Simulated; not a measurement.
## GaN (Fm-3m): vibrational entropy S against temperature, fitted and tested on a withheld row

System: GaN (Fm-3m), 1 Ga and 1 N in the cell. Cell as run: a = 2.955, b = 2.955, c = 2.955 Å, angles 60.0, 60.0, 60.0°, 2 atoms. From the study “GaN (Fm-3m): from the cell to its phonons”.

Method: DFT LDA, scalar-relativistic, plane waves, norm-conserving pseudopotentials. Settings shared by all rows: cutoff 1142.88 eV, 12×12×12 k-mesh, 4×4×4 q-mesh, fixed occupations, PAW set nc. Without the field, the optical modes at Γ form one degenerate level at 249 cm⁻¹. With the macroscopic field of the longitudinal modes the top of the zone-centre spectrum lies at 659 cm⁻¹, against 249 cm⁻¹ without it. These are harmonic frequencies at zero temperature: anharmonic shifts, linewidths and thermal expansion are left out.

Harmonic thermodynamic functions per atom, from the density of states. Interpolated from a 4×4×4 q mesh.

Computed values, one withheld:

```csv
temperature (K),vibrational entropy S (J/mol-atom/K)
0,0.00
50,0.62
100,3.97
200,12.43
300,?
400,25.83
500,30.82
600,35.04
700,38.69
800,41.89
900,44.73
1000,47.30
```

**Question.** Choose a law, fit it, and give the withheld vibrational entropy S (temperature = 300 K).

**Law.** At high temperature the harmonic entropy is S = 3R [ln(T/θ₀) + 1] + b/T², with kθ₀ the geometric mean of ħω, so S − 3R ln T is a straight line in 1/T² (3R = 24.943 J/(mol K), T in K). Only rows from 300 K up are used. In symbols, S − 3R ln T = c0 + c1 (10⁴/T²), with vibrational entropy S in J/mol-atom/K.

**Fit.** Least squares on 7 rows: the means are 0.026951 for 10⁴/T² and -124.549 for S − 3R ln T; the sums about the means are Sxx = 0.00210642 and Sxy = 0.05572. So c1 = Sxy/Sxx = 26.4524 and c0 = -124.549 − c1 × 0.026951 = -125.262.

```csv
temperature (K),10⁴/T²,S − 3R ln T,computed,fit,computed − fit
400,0.0625,-123.6175,25.83,25.839,-0.009
500,0.04,-124.1935,30.82,30.810,0.010
600,0.027778,-124.5212,35.04,35.034,0.006
700,0.020408,-124.7162,38.69,38.684,0.006
800,0.015625,-124.8469,41.89,41.888,0.002
900,0.012346,-124.9449,44.73,44.739,-0.009
1000,0.01,-125.0029,47.30,47.305,-0.005
```

The intercept is 3R (1 − ln θ₀), so θ₀ = exp(1 − c0/3R) = 412 K, or 287 cm⁻¹.

**Prediction.** At temperature = 300 K, 10⁴/T² = 0.11111, the fit gives S − 3R ln T = -122.3229, so the law predicts 19.949 J/mol-atom/K. The computed value is 19.80 J/mol-atom/K, 0.149 below the prediction (0.7 % of it). The row lies beyond the fitted rows, so this is an extrapolation.

So the prediction fails: the law follows the fitted rows but not this one.

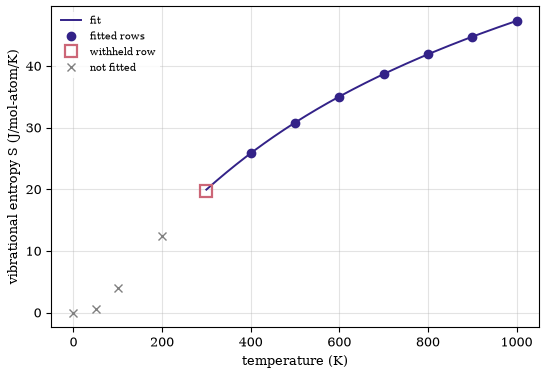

The rows, the fitted law and the withheld row.

Measured cost: 3.6 min on 4 threads of Arm Neoverse V1, shared host (DFPT phonons, LDA, GaN, 2 atoms, k-mesh 12×12×12, cutoff 1142.9 eV, q-mesh 4×4×4).

[Logs are printed without paths, hosts, clocks, repeated set-up lines and the standing remarks that a program may print on its own settings, such as how far it seeks lower states.]

[Hosts, paths, dates, database ids (printed as entryN), source tags and the programs' standing remarks are cut or masked in the printed files.]
